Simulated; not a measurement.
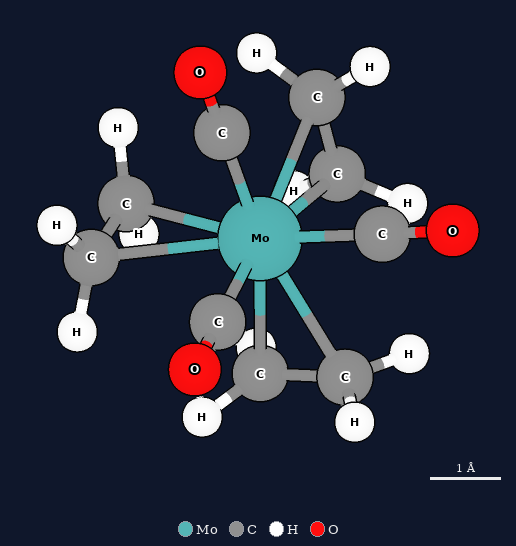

Figure 1. The structure as given in the input (ball-and-stick view, seen at a tilt). Sticks mark near contacts. Bond lengths as drawn: C–C 1.39 Å, C–H 1.10 Å, C–Mo 1.99 to 2.47 Å and C–O 1.17 Å.

# C₉H₁₂MoO₃ (charge +1): geometry relaxation (part 1 of 2)

C₉H₁₂MoO₃ (fac-Mo(C2H4)3(CO)3), charge +1, multiplicity 2, computed with UKS PBE-D4/def2-SVP.

The geometry: PBE-D4/def2-SVP start. Figures and captions count atoms from 1; the log counts them from 0 in places.

Output:
```
Functional definition: PBE
  name "PBE"
  cite "Perdew, Burke & Ernzerhof, Phys. Rev. Lett. 77, 3865 (1996) doi:10.1103/PhysRevLett.77.3865"
  parent pbe
  parameter kappa = 0.804
  parameter beta = 0.06672455060314922
  exchange = pbe_x(kappa = kappa, mu = beta*pi^2/3)
  correlation = pbe_c(beta = beta)
these checks for a lower state are left out or cut short: stability, starts, cluster_reference, orbital_swaps, neighbouring_geometries, increment
2850 factors; their error is unknown
mean field evaluation 1: about -17465.7944 eV, gradient 6.8e1 eV
mean field evaluation 2: about -17409.3484 eV, gradient 1.2e2 eV
mean field evaluation 4: about -17486.3471 eV, gradient 2.7e1 eV
mean field evaluation 8: about -17489.4985 eV, gradient 7.3e-1 eV
mean field evaluation 16: about -17489.3850 eV, gradient 1.4e-2 eV
mean field evaluation 32: about -17489.3850 eV, gradient 1.2e-5 eV
mean field -17489.38497765 eV, -642.7230431979 hartree, gradient 8.3e-6 eV, S^2 0.752552; 0 other end points of the search recorded, 0 dependent functions left out
the calculation of the forces begins
reference -17489.38505264 eV, -642.7230459534 hartree; 52, 51 occupied and 207, 208 virtual orbitals, 2850 factors
relax step   1: F+E_penalty+E_count = -17490.26266060 eV  Δ(F+E_penalty+E_count) = +0.000e0 eV  max|allowed force component| = 2.048e0 eV/Å  Δτ_max = 0.0000 Å  (30 SCF iters, accepted)
these checks for a lower state are left out or cut short: stability, starts, cluster_reference, orbital_swaps, neighbouring_geometries, increment
2850 factors; their error is unknown
mean field -17489.58576478 eV, -642.7304219885 hartree, gradient 1.2e-6 eV, S^2 0.752971; 0 other end points of the search recorded, 0 dependent functions left out
the calculation of the forces begins
reference -17489.58584003 eV, -642.7304247542 hartree; 52, 51 occupied and 207, 208 virtual orbitals, 2850 factors
relax step   2: F+E_penalty+E_count = -17490.45422149 eV  Δ(F+E_penalty+E_count) = -1.916e-1 eV  max|allowed force component| = 3.577e-1 eV/Å  Δτ_max = 0.1947 Å  (29 SCF iters, accepted)
these checks for a lower state are left out or cut short: stability, starts, cluster_reference, orbital_swaps, neighbouring_geometries, increment
2850 factors; their error is unknown
mean field -17489.67102790 eV, -642.7335553507 hartree, gradient 1.9e-6 eV, S^2 0.752894; 0 other end points of the search recorded, 0 dependent functions left out
the calculation of the forces begins
reference -17489.67110338 eV, -642.7335581243 hartree; 52, 51 occupied and 207, 208 virtual orbitals, 2850 factors
relax step   3: F+E_penalty+E_count = -17490.53590160 eV  Δ(F+E_penalty+E_count) = -8.168e-2 eV  max|allowed force component| = 2.936e-1 eV/Å  Δτ_max = 0.1201 Å  (24 SCF iters, accepted)
these checks for a lower state are left out or cut short: stability, starts, cluster_reference, orbital_swaps, neighbouring_geometries, increment
2850 factors; their error is unknown
mean field -17489.70809267 eV, -642.7349174559 hartree, gradient 2.5e-6 eV, S^2 0.752812; 0 other end points of the search recorded, 0 dependent functions left out
the calculation of the forces begins
reference -17489.70816801 eV, -642.7349202245 hartree; 52, 51 occupied and 207, 208 virtual orbitals, 2850 factors
relax step   4: F+E_penalty+E_count = -17490.57551455 eV  Δ(F+E_penalty+E_count) = -3.961e-2 eV  max|allowed force component| = 3.211e-1 eV/Å  Δτ_max = 0.1203 Å  (23 SCF iters, accepted)
these checks for a lower state are left out or cut short: stability, starts, cluster_reference, orbital_swaps, neighbouring_geometries, increment
2850 factors; their error is unknown
mean field evaluation 64: about -17489.7325 eV, gradient 2.6e-6 eV
mean field -17489.73249643 eV, -642.7358142773 hartree, gradient 2.8e-6 eV, S^2 0.752798; 0 other end points of the search recorded, 0 dependent functions left out
the calculation of the forces begins
reference -17489.73257167 eV, -642.7358170424 hartree; 52, 51 occupied and 207, 208 virtual orbitals, 2850 factors
relax step   5: F+E_penalty+E_count = -17490.60095353 eV  Δ(F+E_penalty+E_count) = -2.544e-2 eV  max|allowed force component| = 3.137e-1 eV/Å  Δτ_max = 0.1337 Å  (22 SCF iters, accepted)
these checks for a lower state are left out or cut short: stability, starts, cluster_reference, orbital_swaps, neighbouring_geometries, increment
2850 factors; their error is unknown
mean field -17489.72042625 eV, -642.7353707062 hartree, gradient 1.9e-6 eV, S^2 0.752687; 0 other end points of the search recorded, 0 dependent functions left out
the calculation of the forces begins
reference -17489.72050127 eV, -642.7353734634 hartree; 52, 51 occupied and 207, 208 virtual orbitals, 2850 factors
relax step   6: F+E_penalty+E_count = -17490.59073194 eV  Δ(F+E_penalty+E_count) = +1.022e-2 eV  max|allowed force component| = 5.654e-1 eV/Å  Δτ_max = 0.0605 Å  (25 SCF iters, rejected (line search))
these checks for a lower state are left out or cut short: stability, starts, cluster_reference, orbital_swaps, neighbouring_geometries, increment
2850 factors; their error is unknown
mean field -17489.75612821 eV, -642.7366827292 hartree, gradient 3.0e-6 eV, S^2 0.752787; 0 other end points of the search recorded, 0 dependent functions left out
the calculation of the forces begins
reference -17489.75620334 eV, -642.7366854902 hartree; 52, 51 occupied and 207, 208 virtual orbitals, 2850 factors
relax step   7: F+E_penalty+E_count = -17490.62436773 eV  Δ(F+E_penalty+E_count) = -2.341e-2 eV  max|allowed force component| = 7.783e-2 eV/Å  Δτ_max = 0.0288 Å  (25 SCF iters, accepted)
these checks for a lower state are left out or cut short: stability, starts, cluster_reference, orbital_swaps, neighbouring_geometries, increment
2850 factors; their error is unknown
mean field -17489.76001504 eV, -642.7368255677 hartree, gradient 1.3e-6 eV, S^2 0.752777; 0 other end points of the search recorded, 0 dependent functions left out
the calculation of the forces begins
reference -17489.76008985 eV, -642.7368283169 hartree; 52, 51 occupied and 207, 208 virtual orbitals, 2850 factors
relax step   8: F+E_penalty+E_count = -17490.62815211 eV  Δ(F+E_penalty+E_count) = -3.784e-3 eV  max|allowed force component| = 2.150e-2 eV/Å  Δτ_max = 0.0541 Å  (24 SCF iters, accepted)
```

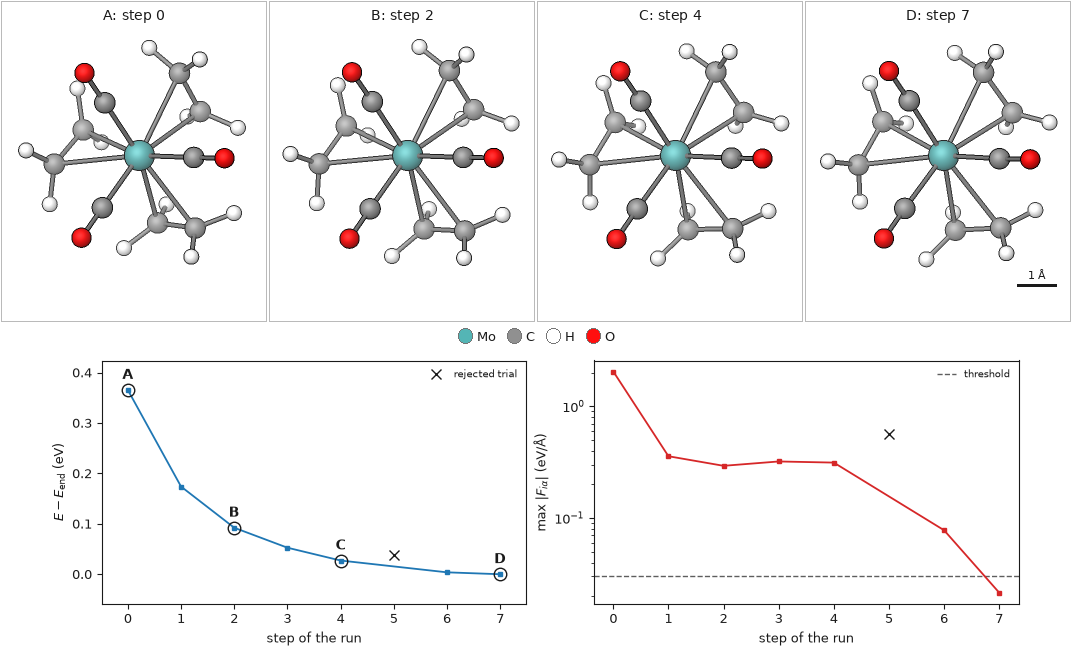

Figure 2. Frames of the relaxation (ball-and-stick view, seen on its broad side) above the curves, on which the letters mark them (the first geometry is step 0 here and step 1 in the log).

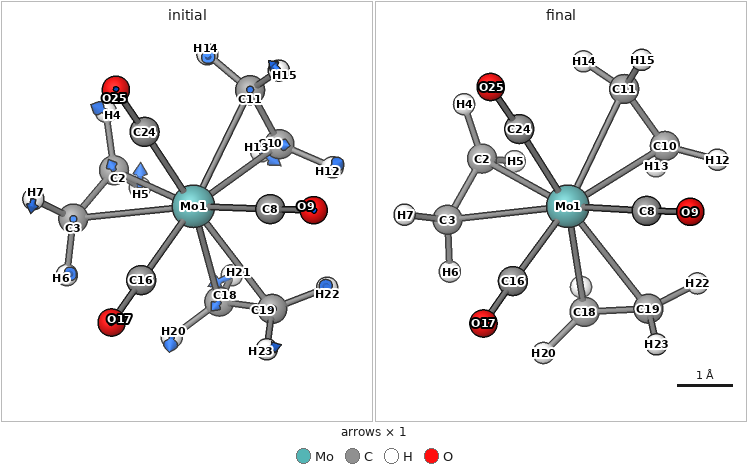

Figure 3. Before (left) and after (right) the relaxation, at one scale (ball-and-stick view, seen on its broad side). The blue arrows give the displacements, at true length. After 7 geometry steps the energy has fallen by 0.365 eV. Largest force component: 2 eV/Å at the start, 0.022 eV/Å at the end. The line search rejected the trial step at point 5 (counted from 0) and went back. The largest moves after the best rigid fit, 0.52 Å, are those of H5, H13 and H21. Largest moves by element: H 0.52 Å, C 0.29 Å, O 0.08 Å, Mo 0.06 Å. Among the contacts that change: Mo1–C16 1.986 → 2.030 Å, Mo1–C11 2.468 → 2.500 Å, C16–O17 1.167 → 1.153 Å, C10–H13 1.100 → 1.106 Å. Among the angles that change: Mo1–C2–H5 106.8° → 100.1°, Mo1–C2–H4 106.0° → 110.7°, Mo1–C11–H14 107.8° → 105.6°. (Atoms are counted from 1 in the order of the input.)

```
Total energy: -17490.62822691 eV, -642.7687317655 hartree
Atom 0 at    -0.258788    -0.267907    -0.263385 Å, force     0.000748     0.002931     0.004213 eV/Å
Atom 1 at     0.280420    -0.700462     2.048364 Å, force    -0.019666     0.003551     0.014959 eV/Å
Atom 2 at    -1.074386    -0.408339     2.095482 Å, force    -0.006914    -0.011329    -0.004402 eV/Å
Atom 3 at     0.638637    -1.734108     2.177780 Å, force    -0.008493     0.013390    -0.003810 eV/Å
Atom 4 at     1.031168     0.092289     2.223586 Å, force    -0.007895    -0.016829    -0.006691 eV/Å
Atom 5 at    -1.440350     0.599117     2.341189 Å, force     0.003799    -0.013949     0.012009 eV/Å
Atom 6 at    -1.813582    -1.222309     2.175974 Å, force     0.016001     0.017434     0.015902 eV/Å
Atom 7 at    -0.232377    -0.369432    -2.290799 Å, force    -0.006785    -0.012727     0.008200 eV/Å
Atom 8 at    -0.221460    -0.472280    -3.439047 Å, force     0.000846     0.011500    -0.002558 eV/Å
Atom 9 at     2.043212     0.303499    -0.705433 Å, force     0.015378    -0.020457     0.004025 eV/Å
Atom 10 at     2.113583    -1.045255    -0.390915 Å, force    -0.004945    -0.007541    -0.010300 eV/Å
Atom 11 at     2.166454     0.646715    -1.744885 Å, force    -0.003414    -0.008060     0.012836 eV/Å
Atom 12 at     2.205528     1.070140     0.074714 Å, force    -0.006381    -0.007530    -0.016012 eV/Å
Atom 13 at     2.365734    -1.390128     0.622360 Å, force     0.012400     0.003543    -0.012976 eV/Å
Atom 14 at     2.206558    -1.796396    -1.192490 Å, force     0.015963     0.016204     0.016504 eV/Å
Atom 15 at    -2.286418    -0.277277    -0.364941 Å, force     0.010143    -0.007433    -0.013089 eV/Å
Atom 16 at    -3.434660    -0.287409    -0.467849 Å, force    -0.003129     0.001344     0.011886 eV/Å
Atom 17 at    -0.739545     2.035836     0.268796 Å, force     0.003882     0.016004    -0.021501 eV/Å
Atom 18 at    -0.425787     2.088544    -1.080961 Å, force    -0.010263    -0.004779    -0.007072 eV/Å
Atom 19 at    -1.781044     2.147813     0.609730 Å, force     0.013502    -0.003653    -0.008025 eV/Å
Atom 20 at     0.037488     2.224001     1.032714 Å, force    -0.016552    -0.006725    -0.008093 eV/Å
Atom 21 at     0.583282     2.351462    -1.430153 Å, force    -0.014053     0.012002     0.003634 eV/Å
Atom 22 at    -1.228624     2.155309    -1.833564 Å, force     0.016637     0.016543     0.016424 eV/Å
Atom 23 at    -0.325958    -2.296784    -0.237970 Å, force    -0.012209     0.009311    -0.007388 eV/Å
Atom 24 at    -0.409085    -3.446637    -0.228318 Å, force     0.011400    -0.002746     0.001323 eV/Å
Dipole moment:     0.424522     0.439490     0.432062 e Å
Checks for a lower state left out: stability, starts, cluster_reference, orbital_swaps, neighbouring_geometries, increment
```

Run time: the PBE-D4/def2-SVP relaxation behind this (25 atoms in its input) took 5.2 min on 4 threads of Intel Xeon at 2.5 GHz. The command was `dft run in.yaml --threads 4 --pin off --events-out ev --progress --plain --max-ram 9574MiB`. The host was shared, so the time is rough. The program was a development build.
